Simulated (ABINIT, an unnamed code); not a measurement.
# Converging GW for KI (Fm-3m) in ABINIT

Wanted: a converged G0W0 gap of KI (Fm-3m), or an estimate of the limit.

Main program and level: ABINIT 10.8.3; PBE and many-body steps on it, plane waves.

### Step 1. The starting structure

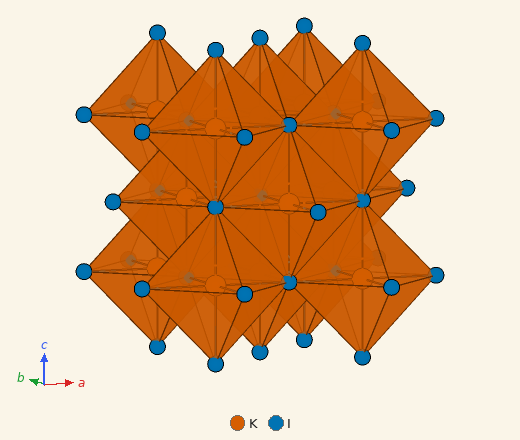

Start, viewed slightly off an axis; potassium orange, iodine blue. This picture shows the conventional cell, with its axes. Some periodic images of atoms are drawn too.

The cell and positions come from the Crystallography Open Database and are kept as given unless a step says otherwise. Spin-orbit coupling is left out unless a step names it.

### Step 2. Empty states on the mesh, 4×4×4 mesh, 683 bands

This step: ABINIT 10.8.3; DFT, PBE, plane waves, norm-conserving pseudopotentials.

The sums over transitions need many empty states on a uniform mesh; this step solves for them.

Input file run.abi:

```
acell 3*1.0 Angstrom
rprim 
  0.000000000000 3.532775000000 3.532775000000
  3.532775000000 0.000000000000 3.532775000000
  3.532775000000 3.532775000000 -0.000000000000
ntypat 2
znucl 19 53
natom 2
typat 1 2
xred 
  0.000000000000 0.000000000000 0.000000000000
  0.500000000000 0.500000000000 0.500000000000
pp_dirpath "pseudos"
pseudos "K.upf, I.upf"
ecut 33
ngkpt 4 4 4
nshiftk 1
shiftk 0 0 0
kptopt 1
chksymbreak 0
iscf -2
irdden 1
istwfk *1
nband 683
nbdbuf 62
tolwfr 1e-09
nstep 60
prtvol 0
indata_prefix "in"
outdata_prefix "out"
tmpdata_prefix "tmp"
```

Started as:

```sh
> OMP_NUM_THREADS=1 mpirun -n 4 abinit run.abi > log
```

Numbers of over 12 decimals in the logs are rounded to 6 here.

The program printed:

```text
.Version 10.8.3 of ABINIT. v10.8.2 released Aug 2026.

 Symmetries : space group Fm -3 m (#225); Bravais cF (face-center cubic)
[... echo of the input left out ...]
== DATASET  1 ==================================================================
-   mpi_nproc: 4, omp_nthreads: 1 (-1 if OMP is not activated)

--- !DatasetInfo
iteration_state: {dtset: 1, }
dimensions: {natom: 2, nkpt: 8, mband: 683, nsppol: 1, nspinor: 1, nspden: 1, mpw: 5434, }
cutoff_energies: {ecut:  33.0, pawecutdg:  -1.0, }
[...]
7.97462    8.01252    8.01253    8.01258    8.01403    8.02120    8.02126    8.02137
   8.02168    8.02173    8.02198    8.03044    8.04545    8.11638    8.12046    8.12246
   8.12703    8.13033    8.13379
 prteigrs : prtvol=0 or 1, do not print more k-points.

== END DATASET(S) ==============================================================
================================================================================

 -outvars: echo values of variables after computation  --------
            nband         683
             nkpt           8
          spgroup         225
 [... the other variables as echoed above ...]

 Calculation completed.
```

The job ended after 14 min (4 MPI ranks of Arm Neoverse V1, shared host; peak memory 0.82 GiB; 58 min of CPU time).

This step gave:

* gap: 3.962 eV
* k of the valence top: 0, 0, 0
* k of the conduction bottom: 0, 0, 0
* least direct gap: 3.962 eV
* k points computed: 8
* lowest point of the top converged band, above the valence top: 203.4941 eV

On this mesh the gap is 3.962 eV.

The density comes from a self-consistent run that is not shown.

### Step 3. Screening, 4×4×4 mesh, 84 bands, screening to 133.3 eV

The RPA dielectric matrix is built and inverted for each q.

This step: RPA screening on PBE, plane waves, norm-conserving pseudopotentials.

run.abi, as its differences from that of step 2:

```diff
@@ -20,10 +20,11 @@
 chksymbreak 0
-iscf -2
-irdden 1
 istwfk *1
-nband 683
-nbdbuf 62
-tolwfr 1e-09
-nstep 60
-prtvol 0
+occopt 1
+irdwfk 1
+optdriver 3
+nband 84
+ecuteps 4.9
+inclvkb 2
+awtr 1
+symchi 1
 indata_prefix "in"
```

The program printed:

```text
.Version 10.8.3 of ABINIT. v10.8.2 released Aug 2026.

 Symmetries : space group Fm -3 m (#225); Bravais cF (face-center cubic)
[... echo of the input left out ...]
== DATASET  1 ==================================================================
-   mpi_nproc: 4, omp_nthreads: 1 (-1 if OMP is not activated)

--- !DatasetInfo
iteration_state: {dtset: 1, }
dimensions: {natom: 2, nkpt: 8, mband: 84, nsppol: 1, nspinor: 1, nspden: 1, mpw: 5434, }
cutoff_energies: {ecut:  33.0, pawecutdg:  -1.0, }
electrons: {nelect:   1.60000000E+01, charge:   0.00000000E+00, occopt:   1.00000000E+00, tsmear:   1.00000000E-02, }

 SCREENING: Calculation of the susceptibility and dielectric matrices

 Based on a program developped by R.W. Godby, V. Olevano, G. Onida, and L. Reining.
 Incorporated in ABINIT by V. Olevano, G.-M. Rignanese, and M. Torrent.
.Using double precision arithmetic ; gwpc =  8

[... cell and pseudopotentials left out ...]
--------------------------------------------------------------------------------

 ==== K-mesh for the wavefunctions ====
 Number of points in the irreducible wedge :     8
[... list of points left out ...]
 Together with 48 symmetry operations and time-reversal symmetry
 yields    64 points in the full Brillouin Zone.

 ==== Q-mesh for the screening function ====
 Number of points in the irreducible wedge :     8
[... list of points left out ...]
 Together with 48 symmetry operations and time-reversal symmetry
 yields    64 points in the full Brillouin Zone.

 setmesh: FFT mesh size selected  =    36x   36x   36
          total number of points  =        46656

 vcoul_init : cutoff-mode = AUXILIARY_FUNCTION
 q-points for optical limit:   1
     1)      0.000010    0.000020    0.000030

- screening: taking advantage of time-reversal symmetry
- Maximum band index for partially occupied states nbvw = 8
- Remaining bands to be divided among processors   nbcw = 76
- Number of bands treated by each node ~19

 Number of electrons calculated from density =   16.0000; Expected =   16.0000
 average of density, n =  0.026887
 r_s =    2.0707
 omega_plasma =   15.8172 [eV]

 calculating chi0 at frequencies [eV] :
  1    0.000000E+00    0.000000E+00
  2    0.000000E+00    1.581715E+01

--------------------------------------------------------------------------------
  q-point number  1        q = ( 0.000000, 0.000000, 0.000000) [r.l.u.]
--------------------------------------------------------------------------------
[... chi0 elements left out ...]
 For q-point:  0.000010 0.000020 0.000030
  dielectric constant =   2.6542
  dielectric constant without local fields =   3.2744

  Average fulfillment of the sum rule on Im[epsilon] for q-point    1 :     72.68  [%]
[... wings left out ...]
  q-point number  2        q = ( 0.250000, 0.000000, 0.000000) [r.l.u.]
--------------------------------------------------------------------------------
[... chi0 elements left out ...]
  Average fulfillment of the sum rule on Im[epsilon] for q-point    2 :     84.73  [%]

 [... 6 further q-points ...]
```

Run time: 35 s. Hardware: 4 MPI ranks; peak memory 1.1 GiB; 2.3 min of CPU time.

This step gave:

```yaml
eps_infinity_with_local_fields_on_this_mesh_along_the_program_s_q_direction: 2.654
the_same_without_local_fields: 3.274
plasma_frequency: 15.82 eV
plane_waves_in_the_screening_matrix: 331
```

Local fields lower ε∞ by 19 %.

### Step 4. 84 bands, 133.3 eV

The self-energy is evaluated for the states that the input lists, and the levels follow from it, in one-shot runs by the linearised quasiparticle equation.

This step: G0W0 on PBE, plane waves, norm-conserving pseudopotentials.

run.abi, as its differences from that of step 3:

```diff
@@ -23,8 +23,15 @@
 irdwfk 1
-optdriver 3
+optdriver 4
 nband 84
+gwcalctyp 0
+ecutsigx 33
+symsigma 1
+nkptgw 1
+kptgw 
+  0.0000000000 0.0000000000 0.0000000000
+bdgw 
+  6 12
 ecuteps 4.9
-inclvkb 2
-awtr 1
-symchi 1
+irdscr 1
+ppmodel 1
 indata_prefix "in"
```

The program printed:

```text
.Version 10.8.3 of ABINIT. v10.8.2 released Aug 2026.

 Symmetries : space group Fm -3 m (#225); Bravais cF (face-center cubic)
[... echo of the input left out ...]
== DATASET  1 ==================================================================
-   mpi_nproc: 4, omp_nthreads: 1 (-1 if OMP is not activated)

--- !DatasetInfo
iteration_state: {dtset: 1, }
dimensions: {natom: 2, nkpt: 8, mband: 84, nsppol: 1, nspinor: 1, nspden: 1, mpw: 5434, }
cutoff_energies: {ecut:  33.0, pawecutdg:  -1.0, }
electrons: {nelect:   1.60000000E+01, charge:   0.00000000E+00, occopt:   1.00000000E+00, tsmear:   1.00000000E-02, }

 SIGMA: Calculation of the GW corrections

 Based on a program developped by R.W. Godby, V. Olevano, G. Onida, and L. Reining.
 Incorporated in ABINIT by V. Olevano, G.-M. Rignanese, and M. Torrent.
.Using double precision arithmetic ; gwpc =  8

[... cell and pseudopotentials left out ...]
--------------------------------------------------------------------------------

 ==== K-mesh for the wavefunctions ====
 Number of points in the irreducible wedge :     8
[... list of points left out ...]
 Together with 48 symmetry operations and time-reversal symmetry
 yields    64 points in the full Brillouin Zone.

 ==== Q-mesh for screening function ====
 Number of points in the irreducible wedge :     8
[... list of points left out ...]
 Together with 48 symmetry operations and time-reversal symmetry
 yields    64 points in the full Brillouin Zone.

 vcoul_init : cutoff-mode = AUXILIARY_FUNCTION
 q-points for optical limit:   1
     1)      0.000010    0.000020    0.000030
 setmesh: FFT mesh size selected  =    50x   50x   50
          total number of points  =       125000

 Number of electrons calculated from density =   16.0000; Expected =   16.0000
 average of density, n =  0.026887
 r_s =    2.0707
 omega_plasma =   15.8172 [eV]

 === KS Band Gaps ===
  >>>> For spin  1
   Minimum direct gap =   3.9625 [eV], located at k-point      :   0.0000  0.0000  0.0000
   Fundamental gap    =   3.9625 [eV], Top of valence bands at :   0.0000  0.0000  0.0000
                                       Bottom of conduction at :   0.0000  0.0000  0.0000
 SIGMA fundamental parameters:
 PLASMON POLE MODEL  1
 number of plane-waves for SigmaX                 5329
 number of plane-waves for SigmaC and W            331
 number of plane-waves for wavefunctions          5329
 number of bands                                    84
 number of independent spin polarizations            1
 number of spinorial components                      1
 number of k-points in IBZ                           8
 number of q-points in IBZ                           8
 number of symmetry operations                      48
 number of k-points in BZ                           64
 number of q-points in BZ                           64
 number of frequencies for dSigma/dE                 9
 frequency step for dSigma/dE [eV]                0.25
 number of omega for Sigma on real axis              0
 max omega for Sigma on real axis  [eV]           0.00
 zcut for avoiding poles [eV]                     0.10

 EPSILON^-1 parameters (SCR file):
 dimension of the eps^-1 matrix on file            331
 dimension of the eps^-1 matrix used               331
 number of plane-waves for wavefunctions          5329
 number of bands                                    84
 number of q-points in IBZ                           8
 number of frequencies                               2
 number of real frequencies                          1
 number of imag frequencies                          1

 matrix elements of self-energy operator (all in [eV])

 Perturbative Calculation

--- !SelfEnergy_ee
iteration_state: {dtset: 1, }
kpoint     : [   0.000,    0.000,    0.000, ]
spin       : 1
KS_gap     :    3.962
QP_gap     :    5.914
Delta_QP_KS:    1.951
data: !SigmaeeData |
     Band     E0 <VxcDFT>   SigX SigC(E0)      Z dSigC/dE  Sig(E)    E-E0       E
        6   0.119 -11.176 -14.233   1.429   0.811  -0.233 -12.496  -1.320  -1.201
        7   0.119 -11.176 -14.233   1.429   0.811  -0.233 -12.496  -1.320  -1.201
        8   0.119 -11.176 -14.233   1.429   0.811  -0.233 -12.496  -1.320  -1.201
        9   4.081  -6.410  -2.934  -2.735   0.852  -0.174  -5.778   0.631   4.712
       10   6.624  -7.766  -3.475  -2.842   0.845  -0.184  -6.542   1.223   7.847
       11   6.624  -7.766  -3.475  -2.842   0.845  -0.184  -6.542   1.223   7.847
       12   6.624  -7.766  -3.475  -2.842   0.845  -0.184  -6.542   1.223   7.847

== END DATASET(S) ==============================================================
================================================================================

 -outvars: echo values of variables after computation  --------
           etotal      0.0000000000E+00
            nband          84
             nkpt           8
          spgroup         225
 [... the other variables as echoed above ...]

 Calculation completed.
```

It took 9.8 s on 4 MPI ranks; peak memory 1.2 GiB; 39 s of CPU time.

This step gave:

- G0W0 gap on the points computed: 5.913 eV
- starting gap on the mesh: 3.962 eV
- k of the valence top: 0, 0, 0
- k of the conduction bottom: 0, 0, 0
- Z at the valence top: 0.811
- Z at the conduction bottom: 0.852
- least direct G0W0 gap on the computed points: 5.913 eV

The gap on the mesh goes from 3.96 eV to 5.91 eV, a correction of +1.95 eV.

### Step 5. Screening, 4×4×4 mesh, 258 bands, screening to 247.6 eV

This step: RPA screening on PBE, plane waves, norm-conserving pseudopotentials.

run.abi, as its differences from that of step 4:

```diff
@@ -23,15 +23,8 @@
 irdwfk 1
-optdriver 4
-nband 84
-gwcalctyp 0
-ecutsigx 33
-symsigma 1
-nkptgw 1
-kptgw 
-  0.0000000000 0.0000000000 0.0000000000
-bdgw 
-  6 12
-ecuteps 4.9
-irdscr 1
-ppmodel 1
+optdriver 3
+nband 258
+ecuteps 9.1
+inclvkb 2
+awtr 1
+symchi 1
 indata_prefix "in"
```

The program printed:

```text
.Version 10.8.3 of ABINIT. v10.8.2 released Aug 2026.

 Symmetries : space group Fm -3 m (#225); Bravais cF (face-center cubic)
[... echo of the input left out ...]
== DATASET  1 ==================================================================
-   mpi_nproc: 4, omp_nthreads: 1 (-1 if OMP is not activated)

--- !DatasetInfo
iteration_state: {dtset: 1, }
dimensions: {natom: 2, nkpt: 8, mband: 258, nsppol: 1, nspinor: 1, nspden: 1, mpw: 5434, }
cutoff_energies: {ecut:  33.0, pawecutdg:  -1.0, }
electrons: {nelect:   1.60000000E+01, charge:   0.00000000E+00, occopt:   1.00000000E+00, tsmear:   1.00000000E-02, }

 SCREENING: Calculation of the susceptibility and dielectric matrices

 Based on a program developped by R.W. Godby, V. Olevano, G. Onida, and L. Reining.
 Incorporated in ABINIT by V. Olevano, G.-M. Rignanese, and M. Torrent.
.Using double precision arithmetic ; gwpc =  8

[... cell and pseudopotentials left out ...]
--------------------------------------------------------------------------------

 ==== K-mesh for the wavefunctions ====
 Number of points in the irreducible wedge :     8
[... list of points left out ...]
 Together with 48 symmetry operations and time-reversal symmetry
 yields    64 points in the full Brillouin Zone.

 ==== Q-mesh for the screening function ====
 Number of points in the irreducible wedge :     8
[... list of points left out ...]
 Together with 48 symmetry operations and time-reversal symmetry
 yields    64 points in the full Brillouin Zone.

 setmesh: FFT mesh size selected  =    40x   40x   40
          total number of points  =        64000

 vcoul_init : cutoff-mode = AUXILIARY_FUNCTION
 q-points for optical limit:   1
     1)      0.000010    0.000020    0.000030

- screening: taking advantage of time-reversal symmetry
- Maximum band index for partially occupied states nbvw = 8
- Remaining bands to be divided among processors   nbcw = 250
- Number of bands treated by each node ~62

 Number of electrons calculated from density =   16.0000; Expected =   16.0000
 average of density, n =  0.026887
 r_s =    2.0707
 omega_plasma =   15.8172 [eV]

 calculating chi0 at frequencies [eV] :
  1    0.000000E+00    0.000000E+00
  2    0.000000E+00    1.581715E+01

--------------------------------------------------------------------------------
  q-point number  1        q = ( 0.000000, 0.000000, 0.000000) [r.l.u.]
--------------------------------------------------------------------------------
[... chi0 elements left out ...]
 For q-point:  0.000010 0.000020 0.000030
  dielectric constant =   2.6561
  dielectric constant without local fields =   3.2760

  Average fulfillment of the sum rule on Im[epsilon] for q-point    1 :     88.65  [%]
[... wings left out ...]
  q-point number  2        q = ( 0.250000, 0.000000, 0.000000) [r.l.u.]
--------------------------------------------------------------------------------
[... chi0 elements left out ...]
  Average fulfillment of the sum rule on Im[epsilon] for q-point    2 :     93.50  [%]

 [... 6 further q-points ...]
```

Elapsed: 4.2 min, on 4 MPI ranks; peak memory 2.9 GiB.

This step gave:

| Item | Value |
| --- | --- |
| ε∞ with local fields, on this mesh, along the program's q direction | 2.656 |
| the same without local fields | 3.276 |
| plasma frequency | 15.82 eV |
| plane waves in the screening matrix | 749 |

[end of part 1 of 2]

[Paths, hosts, dates, memory and timing lines, banners, echoed tables and standing remarks are left out of the program output.]

[Logs are printed without paths, hosts, clocks, repeated set-up lines and the standing remarks that a program may print on its own settings, such as how far it seeks lower states.]

[Runs of the session that timed out or met a known fault of the program may be left out.]

[Hosts, paths, dates, database ids (printed as entryN), source tags and the programs' standing remarks are cut or masked in the printed files.]

[G0W0 gaps are taken among the corrected bands and points alone; a level outside them can change the order at an edge.]

[Where the unnamed code stands beside ABINIT at settings called matched, ABINIT's density can come from a denser mesh and the files from another edition; pairs whose starting gaps differed by over 0.03 eV were left out, so agreement reads better than it is.]
